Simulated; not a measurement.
# C₃H₇In: single points with varied inputs

How do the results and run time of C₃H₇In respond when the settings are drawn wide?

Computed with an electronic-structure code, Gaussian basis. Level: the settings change from run to run.

### Step 1. The relaxed structure

An earlier PBE0-D4 in a triple-zeta def2 set relaxation fixed the geometry. In takes a core potential in def2 sets; no spin-orbit term is included.

SMILES `C=[C](C)[InH2]`, 11 atoms, charge 0, spin multiplicity 1.

Atoms are counted from 1 here; the program's logs count them from 0.

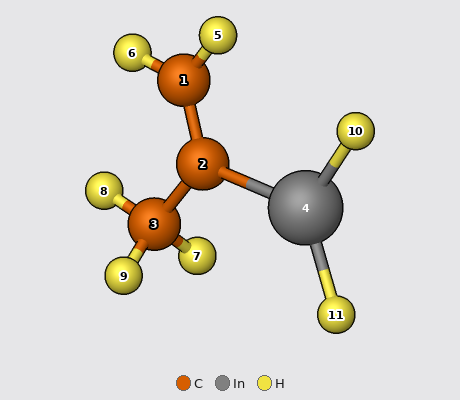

The structure; carbon orange, indium grey, hydrogen yellow; atoms are numbered from 1 in the order of the file.

Coordinates:

```xyz
11

C     0.1867    1.4713    0.4115
C    -0.0111    0.1818    0.1348
C    -0.6414   -0.7408    1.1321
In    0.6151   -0.5042   -1.8023
H     0.6415    2.1590   -0.2956
H    -0.1029    1.9000    1.3729
H    -1.5564   -1.1914    0.7351
H    -0.8955   -0.2211    2.0624
H     0.0240   -1.5737    1.3803
H     1.3266    0.6711   -2.8499
H     0.4135   -2.1520   -2.2812
```

### Step 2. RPBE/def2-mTZVP

Options: atoms shaken by 0.08 Å, a point charge of 1.00 e beside it, D3(BJ) with three-body dispersion.

in.yaml reads:

```yaml
crystal:
  periodic: [false, false, false]
  atoms:
    - {symbol: C, position_ang: [0.239378, 1.583693, 0.326446]}
    - {symbol: C, position_ang: [-0.012036, 0.193327, 0.033538]}
    - {symbol: C, position_ang: [-0.551930, -0.751662, 1.167370]}
    - {symbol: In, position_ang: [0.665180, -0.608202, -1.813396]}
    - {symbol: H, position_ang: [0.625304, 2.082576, -0.284114]}
    - {symbol: H, position_ang: [-0.104944, 1.909836, 1.453134]}
    - {symbol: H, position_ang: [-1.506361, -1.201199, 0.681352]}
    - {symbol: H, position_ang: [-0.942919, -0.299454, 2.078411]}
    - {symbol: H, position_ang: [0.046844, -1.691595, 1.399534]}
    - {symbol: H, position_ang: [1.394558, 0.717965, -2.853419]}
    - {symbol: H, position_ang: [0.353153, -2.123980, -2.402037]}
basis:
  gaussian: {orbitals: def2-mTZVP, point_charges: [{charge: 1.00, position_ang: [5.889, -0.556, -0.359]}]}
hamiltonian: {xc: {name: RPBE}, dispersion: d3bjatm}
output: {forces: true}
```

Started as:

```console
> dft run in.yaml --threads 4 --pin off --events-out ev --progress --plain --max-ram 10444MiB
```

The program printed:

```text
Functional definition: RPBE
  name "RPBE"
  cite "Hammer, Hansen & Nørskov, Phys. Rev. B 59, 7413 (1999) doi:10.1103/PhysRevB.59.7413"
  cite "Perdew, Burke & Ernzerhof, Phys. Rev. Lett. 77, 3865 (1996) doi:10.1103/PhysRevLett.77.3865"
  parameter kappa = 0.804
  parameter beta = 0.06672455060314922
  exchange = rpbe_x(kappa = kappa, mu = beta*pi^2/3)
  correlation = pbe_c(beta = beta)
1224 factors; their error is unknown
mean field evaluation 1: about -8385.1857 eV, gradient 7.1e1 eV
mean field evaluation 2: about -8323.8459 eV, gradient 1.4e2 eV
mean field evaluation 4: about -8397.3857 eV, gradient 2.0e1 eV
mean field evaluation 8: about -8398.3591 eV, gradient 1.0e-1 eV
mean field evaluation 16: about -8398.3087 eV, gradient 3.8e-3 eV
mean field -8398.30867466 eV, -308.6321512156 hartree, gradient 2.7e-5 eV, S^2 0.000000; 0 other end points of the search recorded, 0 dependent functions left out
the calculation of the forces begins
reference -8398.30873990 eV, -308.6321536133 hartree; 23, 23 occupied and 91, 91 virtual orbitals, 1224 factors
Total energy: -8399.53730937 eV, -308.6773027083 hartree
Atom 0 at     0.239378     1.583693     0.326446 Å, force    -7.498387   -11.734010    11.233623 eV/Å
Atom 1 at    -0.012036     0.193327     0.033538 Å, force     0.972897     2.543405     2.986142 eV/Å
Atom 2 at    -0.551930    -0.751662     1.167370 Å, force    -1.444487    -1.110192    -2.425581 eV/Å
Atom 3 at     0.665180    -0.608202    -1.813396 Å, force    -0.069754     1.730050    -0.461601 eV/Å
Atom 4 at     0.625304     2.082576    -0.284114 Å, force     5.791117     8.431432    -9.252871 eV/Å
Atom 5 at    -0.104944     1.909836     1.453134 Å, force     0.996211    -0.205756    -2.850254 eV/Å
Atom 6 at    -1.506361    -1.201199     0.681352 Å, force     1.037948     0.329677     0.702726 eV/Å
Atom 7 at    -0.942919    -0.299454     2.078411 Å, force     0.410870     0.486502     0.285288 eV/Å
Atom 8 at     0.046844    -1.691595     1.399534 Å, force    -0.169242     1.171890    -0.257966 eV/Å
Atom 9 at     1.394558     0.717965    -2.853419 Å, force    -0.009419    -0.555964     0.390154 eV/Å
Atom 10 at     0.353153    -2.123980    -2.402037 Å, force    -0.021317    -1.122976    -0.340517 eV/Å
Dipole moment:    -0.276246    -0.133072     0.227952 e Å
```

Wall time 1.3 s (4 threads of Arm Neoverse V2, shared host).

Largest force 17.892 eV/Å, dipole 1.84 D.

### Step 3. PBE-QIDH/def2-TZVP

Set apart from the defaults: atoms shaken by 0.08 Å, the search for lower states set to off.

in.yaml reads:

```yaml
crystal:
  periodic: [false, false, false]
  atoms:
    - {symbol: C, position_ang: [0.169782, 1.450961, 0.335255]}
    - {symbol: C, position_ang: [0.112125, 0.071704, 0.099441]}
    - {symbol: C, position_ang: [-0.657881, -0.722117, 1.168022]}
    - {symbol: In, position_ang: [0.628566, -0.558093, -1.687307]}
    - {symbol: H, position_ang: [0.708596, 2.177807, -0.256659]}
    - {symbol: H, position_ang: [-0.069345, 1.764321, 1.335281]}
    - {symbol: H, position_ang: [-1.573692, -1.111724, 0.674890]}
    - {symbol: H, position_ang: [-0.747277, -0.157729, 2.103948]}
    - {symbol: H, position_ang: [0.105126, -1.668095, 1.200648]}
    - {symbol: H, position_ang: [1.426009, 0.664241, -2.859350]}
    - {symbol: H, position_ang: [0.493900, -2.127464, -2.323061]}
basis:
  gaussian: {orbitals: def2-TZVP}
hamiltonian: {xc: {name: PBE-QIDH}}
scf: {lower_state_search: off}
output: {forces: true}
```

Launched as before.

The program printed:

```text
Functional definition: PBE-QIDH
  name "PBE-QIDH"
  cite "Brémond, Sancho-García, Pérez-Jiménez & Adamo, J. Chem. Phys. 141, 031101 (2014) doi:10.1063/1.4890314"
  cite "Perdew, Burke & Ernzerhof, Phys. Rev. Lett. 77, 3865 (1996) doi:10.1103/PhysRevLett.77.3865"
  parameter a = 3^(-1/3)
  parameter c = 1/3
  exchange = (1 - a)*pbe_x + a*exact_x
  correlation = (1 - c)*pbe_c + c*(mp2_os + mp2_ss)
these checks for a lower state are left out or cut short: starts, cluster_reference, orbital_swaps, neighbouring_geometries, increment
1429 factors; integrals over basis functions are off by at most 1.1e-3 eV
mean field evaluation 1: about -8375.1077 eV, gradient 3.9e1 eV
mean field evaluation 2: about -8375.2014 eV, gradient 3.9e1 eV
mean field evaluation 4: about -8379.1213 eV, gradient 3.6e0 eV
mean field evaluation 8: about -8379.1590 eV, gradient 4.2e-1 eV
mean field evaluation 16: about -8379.1594 eV, gradient 2.0e-4 eV
mean field -8379.15941077 eV, -307.9284287475 hartree, gradient 2.2e-6 eV, S^2 0.000000; 0 other end points of the search recorded, 0 dependent functions left out
7 core orbitals not correlated: weight in the atoms' cores, before any rotation towards them, 1.000 or more for the frozen orbitals, at most 0.000 for the correlated occupied ones
reference -8379.15942848 eV, -307.9284293983 hartree; 16, 16 occupied and 162, 162 virtual orbitals, 1429 factors
second order -24.23026796 eV of doubles, -0.00000000 eV of singles
the calculation of the forces begins
Total energy: -8387.23618446 eV, -308.2252447061 hartree
Atom 0 at     0.169782     1.450961     0.335255 Å, force     1.027957    -3.044808    -0.023506 eV/Å
Atom 1 at     0.112125     0.071704     0.099441 Å, force    -2.136618     4.563602     3.448981 eV/Å
Atom 2 at    -0.657881    -0.722117     1.168022 Å, force     3.107024    -2.388252    -2.173689 eV/Å
Atom 3 at     0.628566    -0.558093    -1.687307 Å, force     1.576841     0.048422    -3.619708 eV/Å
Atom 4 at     0.708596     2.177807    -0.256659 Å, force    -0.145922    -0.163022    -0.375856 eV/Å
Atom 5 at    -0.069345     1.764321     1.335281 Å, force    -0.512942     0.443079     0.219285 eV/Å
Atom 6 at    -1.573692    -1.111724     0.674890 Å, force     0.331343     0.327228     0.962030 eV/Å
Atom 7 at    -0.747277    -0.157729     2.103948 Å, force    -0.257491    -0.575469    -0.291080 eV/Å
Atom 8 at     0.105126    -1.668095     1.200648 Å, force    -2.285277     1.876522     0.968501 eV/Å
Atom 9 at     1.426009     0.664241    -2.859350 Å, force    -0.625325    -0.853231     0.928661 eV/Å
Atom 10 at     0.493900    -2.127464    -2.323061 Å, force    -0.079590    -0.234071    -0.043618 eV/Å
Dipole moment:    -0.143812    -0.000355     0.318721 e Å
Checks for a lower state left out: starts, cluster_reference, orbital_swaps, neighbouring_geometries, increment
```

Run time: 11 s. Hardware: 4 threads of Arm Neoverse V2, shared host; peak memory 0.64 GiB.

Largest force 6.106 eV/Å, dipole 1.68 D.

### Step 4. RPBE/def2-TZVP

Set apart from the defaults: charge -1, multiplicity 2, restricted open-shell orbitals, a point charge of 0.50 e beside it, D3(BJ) dispersion, high accuracy.

in.yaml reads:

```yaml
crystal:
  periodic: [false, false, false]
  atoms:
    - {symbol: C, position_ang: [0.186704, 1.471330, 0.411497]}
    - {symbol: C, position_ang: [-0.011142, 0.181772, 0.134776]}
    - {symbol: C, position_ang: [-0.641383, -0.740798, 1.132108]}
    - {symbol: In, position_ang: [0.615114, -0.504172, -1.802346]}
    - {symbol: H, position_ang: [0.641468, 2.158971, -0.295563]}
    - {symbol: H, position_ang: [-0.102902, 1.899967, 1.372879]}
    - {symbol: H, position_ang: [-1.556450, -1.191384, 0.735051]}
    - {symbol: H, position_ang: [-0.895491, -0.221090, 2.062409]}
    - {symbol: H, position_ang: [0.023975, -1.573709, 1.380257]}
    - {symbol: H, position_ang: [1.326605, 0.671131, -2.849878]}
    - {symbol: H, position_ang: [0.413502, -2.152016, -2.281189]}
basis:
  gaussian: {orbitals: def2-TZVP, point_charges: [{charge: 0.50, position_ang: [4.741, 0.612, -0.701]}]}
total_charge: -1
magnetization: {spin_polarized: false, initial_magnetization: 1}
hamiltonian: {xc: {name: RPBE}, dispersion: d3bj}
accuracy: high
output: {forces: true}
```

Launched as before.

The program printed:

```text
Functional definition: RPBE
  name "RPBE"
  cite "Hammer, Hansen & Nørskov, Phys. Rev. B 59, 7413 (1999) doi:10.1103/PhysRevB.59.7413"
  cite "Perdew, Burke & Ernzerhof, Phys. Rev. Lett. 77, 3865 (1996) doi:10.1103/PhysRevLett.77.3865"
  parameter kappa = 0.804
  parameter beta = 0.06672455060314922
  exchange = rpbe_x(kappa = kappa, mu = beta*pi^2/3)
  correlation = pbe_c(beta = beta)
3635 factors; integrals over basis functions are off by at most 4.8e-9 eV
mean field evaluation 1: about -8392.4650 eV, gradient 6.0e1 eV
mean field evaluation 2: about -8392.4553 eV, gradient 6.0e1 eV
mean field evaluation 4: about -8397.7200 eV, gradient 3.7e1 eV
mean field evaluation 8: about -8402.6977 eV, gradient 1.3e0 eV
mean field evaluation 16: about -8402.7004 eV, gradient 1.1e-3 eV
mean field evaluation 32: about -8401.1559 eV, gradient 3.7e0 eV
mean field -8402.70037791 eV, -308.7935433334 hartree, gradient 3.2e-8 eV, S^2 0.750000; 2 other end points of the search recorded, 0 dependent functions left out
the calculation of the forces begins
reference -8402.70038308 eV, -308.7935435232 hartree; 24, 23 occupied and 161, 162 virtual orbitals, 3635 factors
Total energy: -8403.96511313 eV, -308.8400214952 hartree
Atom 0 at     0.186704     1.471330     0.411497 Å, force    -0.018673     0.479365     0.330886 eV/Å
Atom 1 at    -0.011142     0.181772     0.134776 Å, force     0.020904    -0.396384    -0.336325 eV/Å
Atom 2 at    -0.641383    -0.740798     1.132108 Å, force     0.013677     0.039901    -0.029791 eV/Å
Atom 3 at     0.615114    -0.504172    -1.802346 Å, force     0.542544    -0.216680     0.154231 eV/Å
Atom 4 at     0.641468     2.158971    -0.295563 Å, force     0.106641     0.140777    -0.211757 eV/Å
Atom 5 at    -0.102902     1.899967     1.372879 Å, force    -0.099628     0.170855     0.342562 eV/Å
Atom 6 at    -1.556450    -1.191384     0.735051 Å, force    -0.198475    -0.094083    -0.136736 eV/Å
Atom 7 at    -0.895491    -0.221090     2.062409 Å, force    -0.093582     0.173023     0.321032 eV/Å
Atom 8 at     0.023975    -1.573709     1.380257 Å, force     0.178557    -0.196347     0.010986 eV/Å
Atom 9 at     1.326605     0.671131    -2.849878 Å, force     0.066824     0.319827    -0.241450 eV/Å
Atom 10 at     0.413502    -2.152016    -2.281189 Å, force    -0.074993    -0.281450    -0.096014 eV/Å
Dipole moment:    -0.698265     0.047734     0.531671 e Å
```

It took 18 s on 4 threads of Arm Neoverse V2, shared host; peak memory 1.1 GiB.

Largest force 0.604 eV/Å.

### Step 5. SPW92/def2-SVP

Options: unrestricted orbitals, atoms shaken by 0.08 Å.

in.yaml reads:

```yaml
crystal:
  periodic: [false, false, false]
  atoms:
    - {symbol: C, position_ang: [0.226704, 1.453403, 0.439310]}
    - {symbol: C, position_ang: [0.001379, 0.102955, 0.257859]}
    - {symbol: C, position_ang: [-0.544178, -0.863337, 1.170150]}
    - {symbol: In, position_ang: [0.494409, -0.481175, -1.778011]}
    - {symbol: H, position_ang: [0.760519, 1.955090, -0.408450]}
    - {symbol: H, position_ang: [-0.179069, 1.830568, 1.345390]}
    - {symbol: H, position_ang: [-1.582693, -1.301046, 0.779838]}
    - {symbol: H, position_ang: [-0.906936, -0.227713, 2.096136]}
    - {symbol: H, position_ang: [-0.064696, -1.520142, 1.323578]}
    - {symbol: H, position_ang: [1.245636, 0.552933, -2.898161]}
    - {symbol: H, position_ang: [0.364562, -1.979210, -2.148874]}
basis:
  gaussian: {orbitals: def2-SVP}
magnetization: {spin_polarized: true, initial_magnetization: 0}
hamiltonian: {xc: {name: SPW92}}
```

Same command.

The program printed:

```text
Functional definition: SPW92
  name "SPW92"
  cite "Dirac, Proc. Camb. Phil. Soc. 26, 376 (1930) doi:10.1017/S0305004100016108"
  cite "Slater, Phys. Rev. 81, 385 (1951) doi:10.1103/PhysRev.81.385"
  cite "Perdew & Wang, Phys. Rev. B 45, 13244 (1992) doi:10.1103/PhysRevB.45.13244"
  exchange = slater_x
  correlation = pw_c
1196 factors; their error is unknown
mean field evaluation 1: about -8338.4459 eV, gradient 5.0e1 eV
mean field evaluation 2: about -8276.0288 eV, gradient 1.0e2 eV
mean field evaluation 4: about -8351.7591 eV, gradient 8.5e0 eV
mean field evaluation 8: about -8352.1184 eV, gradient 5.8e-2 eV
mean field evaluation 16: about -8352.0770 eV, gradient 4.4e-5 eV
mean field -8352.07696131 eV, -306.9331670870 hartree, gradient 9.7e-6 eV, S^2 0.000000; 0 other end points of the search recorded, 0 dependent functions left out
reference -8352.07700629 eV, -306.9331687401 hartree; 23, 23 occupied and 80, 80 virtual orbitals, 1196 factors
Total energy: -8352.07700629 eV, -306.9331687401 hartree
```

Wall time 0.8 s (4 threads of Arm Neoverse V2, shared host).

⟨S²⟩ 0.000.

### Step 6. r2SCAN0/def2-TZVPP

Options: coordinates scaled by 0.96, a grid of angular degree 11.

in.yaml reads:

```yaml
crystal:
  periodic: [false, false, false]
  atoms:
    - {symbol: C, position_ang: [0.179235, 1.412477, 0.395037]}
    - {symbol: C, position_ang: [-0.010697, 0.174501, 0.129385]}
    - {symbol: C, position_ang: [-0.615727, -0.711166, 1.086824]}
    - {symbol: In, position_ang: [0.590510, -0.484005, -1.730252]}
    - {symbol: H, position_ang: [0.615810, 2.072612, -0.283740]}
    - {symbol: H, position_ang: [-0.098786, 1.823968, 1.317964]}
    - {symbol: H, position_ang: [-1.494192, -1.143729, 0.705649]}
    - {symbol: H, position_ang: [-0.859672, -0.212247, 1.979912]}
    - {symbol: H, position_ang: [0.023016, -1.510761, 1.325046]}
    - {symbol: H, position_ang: [1.273541, 0.644286, -2.735883]}
    - {symbol: H, position_ang: [0.396962, -2.065936, -2.189942]}
basis:
  gaussian: {orbitals: def2-TZVPP, final_grid: {core_spheres: 5, valence_spheres: 4, degree: 11}}
hamiltonian: {xc: {name: r2SCAN0}}
output: {forces: true}
```

The command is unchanged.

The program printed:

```text
Functional definition: r2SCAN0
  name "r2SCAN0"
  cite "Bursch, Neugebauer, Ehlert & Grimme, J. Chem. Phys. 156, 134105 (2022) doi:10.1063/5.0086040"
  cite "Furness, Kaplan, Ning, Perdew & Sun, J. Phys. Chem. Lett. 11, 8208 (2020) doi:10.1021/acs.jpclett.0c02405"
  cite "Furness, Kaplan, Ning, Perdew & Sun, J. Phys. Chem. Lett. 11, 9248 (2020) doi:10.1021/acs.jpclett.0c03077"
  parent r2scan
  parameter a = 0.25
  parameter k0 = 0.174
  parameter k1 = 0.065
  parameter a1 = 4.9479
  exchange = (1 - a)*r2scan_x(k0 = k0, k1 = k1, a1 = a1) + a*exact_x
  correlation = r2scan_c
1434 factors; their error is unknown
mean field evaluation 1: about -8387.2805 eV, gradient 6.4e1 eV
mean field evaluation 2: about -8375.0027 eV, gradient 8.9e1 eV
mean field evaluation 4: about -8396.8849 eV, gradient 4.5e0 eV
mean field evaluation 8: about -8396.9823 eV, gradient 5.1e-1 eV
mean field -8396.98266403 eV, -308.5834212237 hartree, gradient 8.9e-5 eV, S^2 0.000000; 0 other end points of the search recorded, 0 dependent functions left out
the calculation of the forces begins
reference -8396.98268013 eV, -308.5834218154 hartree; 23, 23 occupied and 218, 218 virtual orbitals, 1434 factors
Total energy: -8396.98268013 eV, -308.5834218154 hartree
Atom 0 at     0.179235     1.412477     0.395037 Å, force     0.307198     1.915748     0.379242 eV/Å
Atom 1 at    -0.010697     0.174501     0.129385 Å, force     0.020708    -1.643210    -1.020685 eV/Å
Atom 2 at    -0.615727    -0.711166     1.086824 Å, force    -0.159528    -0.191539     0.274988 eV/Å
Atom 3 at     0.590510    -0.484005    -1.730252 Å, force     0.148218    -0.269251    -0.521803 eV/Å
Atom 4 at     0.615810     2.072612    -0.283740 Å, force     0.661491     1.041809    -1.003529 eV/Å
Atom 5 at    -0.098786     1.823968     1.317964 Å, force    -0.425565     0.521283     1.349066 eV/Å
Atom 6 at    -1.494192    -1.143729     0.705649 Å, force    -1.298782    -0.677578    -0.464592 eV/Å
Atom 7 at    -0.859672    -0.212247     1.979912 Å, force    -0.352465     0.677303     1.265480 eV/Å
Atom 8 at     0.023016    -1.510761     1.325046 Å, force     0.863914    -1.200206     0.419291 eV/Å
Atom 9 at     1.273541     0.644286    -2.735883 Å, force     0.340744     0.598046    -0.480773 eV/Å
Atom 10 at     0.396962    -2.065936    -2.189942 Å, force    -0.105933    -0.772404    -0.196686 eV/Å
Dipole moment:    -0.068340    -0.015937     0.157643 e Å
```

Wall time 4.5 s (4 threads of Arm Neoverse V2, shared host); peak memory 0.68 GiB.

Largest force 1.977 eV/Å, dipole 0.83 D.

### Step 7. PBE-QIDH/def2-mTZVP

Set apart from the defaults: a point charge of 1.00 e beside it, the search for lower states set to off.

in.yaml reads:

```yaml
crystal:
  periodic: [false, false, false]
  atoms:
    - {symbol: C, position_ang: [0.186704, 1.471330, 0.411497]}
    - {symbol: C, position_ang: [-0.011142, 0.181772, 0.134776]}
    - {symbol: C, position_ang: [-0.641383, -0.740798, 1.132108]}
    - {symbol: In, position_ang: [0.615114, -0.504172, -1.802346]}
    - {symbol: H, position_ang: [0.641468, 2.158971, -0.295563]}
    - {symbol: H, position_ang: [-0.102902, 1.899967, 1.372879]}
    - {symbol: H, position_ang: [-1.556450, -1.191384, 0.735051]}
    - {symbol: H, position_ang: [-0.895491, -0.221090, 2.062409]}
    - {symbol: H, position_ang: [0.023975, -1.573709, 1.380257]}
    - {symbol: H, position_ang: [1.326605, 0.671131, -2.849878]}
    - {symbol: H, position_ang: [0.413502, -2.152016, -2.281189]}
basis:
  gaussian: {orbitals: def2-mTZVP, point_charges: [{charge: 1.00, position_ang: [5.542, -0.582, -0.652]}]}
hamiltonian: {xc: {name: PBE-QIDH}}
scf: {lower_state_search: off}
output: {forces: true}
```

Launched as before.

The program printed:

```text
Functional definition: PBE-QIDH
  name "PBE-QIDH"
  cite "Brémond, Sancho-García, Pérez-Jiménez & Adamo, J. Chem. Phys. 141, 031101 (2014) doi:10.1063/1.4890314"
  cite "Perdew, Burke & Ernzerhof, Phys. Rev. Lett. 77, 3865 (1996) doi:10.1103/PhysRevLett.77.3865"
  parameter a = 3^(-1/3)
  parameter c = 1/3
  exchange = (1 - a)*pbe_x + a*exact_x
  correlation = (1 - c)*pbe_c + c*(mp2_os + mp2_ss)
these checks for a lower state are left out or cut short: starts, cluster_reference, orbital_swaps, neighbouring_geometries, increment
1217 factors; integrals over basis functions are off by at most 1.1e-3 eV
mean field evaluation 1: about -8375.3643 eV, gradient 4.2e1 eV
mean field evaluation 2: about -8375.3658 eV, gradient 4.2e1 eV
mean field evaluation 4: about -8379.8312 eV, gradient 4.0e0 eV
mean field evaluation 8: about -8379.8762 eV, gradient 3.5e-1 eV
mean field evaluation 16: about -8379.8766 eV, gradient 1.2e-4 eV
mean field -8379.87655342 eV, -307.9547832539 hartree, gradient 8.0e-6 eV, S^2 0.000000; 0 other end points of the search recorded, 0 dependent functions left out
7 core orbitals not correlated: weight in the atoms' cores, before any rotation towards them, 1.000 or more for the frozen orbitals, at most 0.000 for the correlated occupied ones
reference -8379.87657176 eV, -307.9547839279 hartree; 16, 16 occupied and 91, 91 virtual orbitals, 1217 factors
second order -16.15523314 eV of doubles, -0.00000000 eV of singles
the calculation of the forces begins
Total energy: -8385.26164947 eV, -308.1526818837 hartree
Atom 0 at     0.186704     1.471330     0.411497 Å, force     0.117696     0.175339     0.135726 eV/Å
Atom 1 at    -0.011142     0.181772     0.134776 Å, force     0.151707    -0.139051    -0.042222 eV/Å
Atom 2 at    -0.641383    -0.740798     1.132108 Å, force    -0.096451    -0.106054     0.090794 eV/Å
Atom 3 at     0.615114    -0.504172    -1.802346 Å, force    -0.504964    -0.029719     0.025392 eV/Å
Atom 4 at     0.641468     2.158971    -0.295563 Å, force    -0.105655    -0.057482     0.105477 eV/Å
Atom 5 at    -0.102902     1.899967     1.372879 Å, force     0.009365    -0.035711    -0.199051 eV/Å
Atom 6 at    -1.556450    -1.191384     0.735051 Å, force     0.161003     0.104131     0.082397 eV/Å
Atom 7 at    -0.895491    -0.221090     2.062409 Å, force     0.040165    -0.095442    -0.178967 eV/Å
Atom 8 at     0.023975    -1.573709     1.380257 Å, force    -0.112583     0.132687    -0.025970 eV/Å
Atom 9 at     1.326605     0.671131    -2.849878 Å, force     0.207398     0.020878     0.004677 eV/Å
Atom 10 at     0.413502    -2.152016    -2.281189 Å, force     0.120254     0.001440     0.006275 eV/Å
Dipole moment:    -0.296804     0.007266     0.150166 e Å
Checks for a lower state left out: starts, cluster_reference, orbital_swaps, neighbouring_geometries, increment
```

Run time: 4.9 s. Hardware: 4 threads of Arm Neoverse V2, shared host.

Largest force 0.506 eV/Å, dipole 1.60 D.

[end of part 1 of 2]
